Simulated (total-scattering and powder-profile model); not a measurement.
# How small crystallites broaden the lines of TiZnO₃

TiZnO₃, triclinic, space group P1̄ (No. 2); a = 5.547 Å, b = 5.675 Å, c = 5.917 Å, α = 65.5°, β = 64.0° and γ = 68.2° (computed by DFT). The lines were simulated for Cu Kα₁ radiation with everything equal but the crystallites: large ones, ones of 12 nm and 8 nm, and ones with a microstrain of 0.4 %. The left panel shows the shape that the simulation gives one line, without its neighbours; the right one shows the widths of all lines.

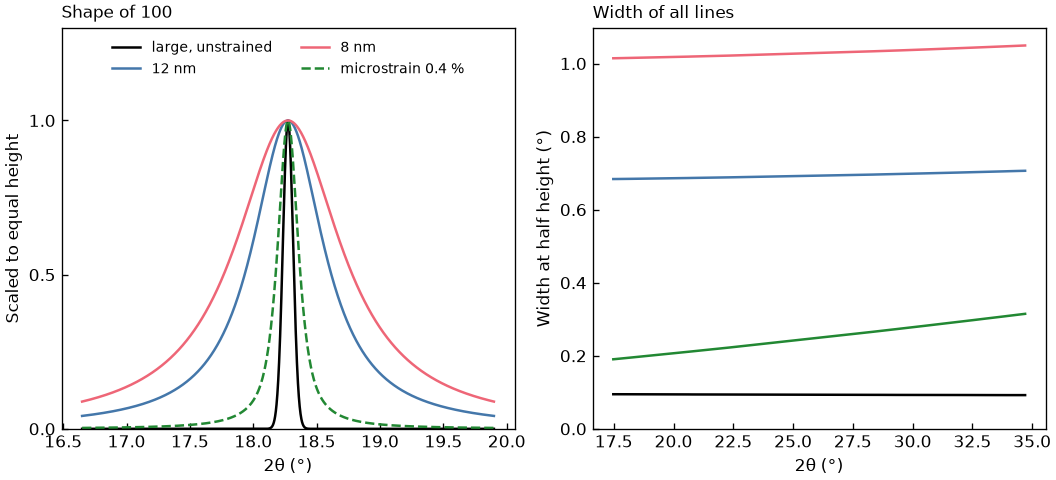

(100) at 18.3° is 0.095° wide for large, unstrained crystallites, which is the instrument's share, and 1.016° for crystallites of 8 nm. Scherrer's formula D = 0.9λ/(β cos θ), with the difference of 0.921° as β, gives 8.7 nm against the 8 nm put in; the two widths don't simply add, since the instrument's part is Gaussian and that of the size Lorentzian. Microstrain, a spread of the lattice constants, broadens lines by 4ε tan θ and so acts most at high angles (0.190° to 0.315° wide over this range at 0.4 %), while the size broadens them by 1/cos θ, nearly evenly at low angles. That difference tells the two apart. The structure is taken as given: this run doesn't tell whether it is the form that the compound takes at room conditions.

Measured cost of a run of the study that this comes from (pymatgen, X-ray powder pattern, TiZnO3): 1.3 s on 1 thread of Arm Neoverse V2, shared host.
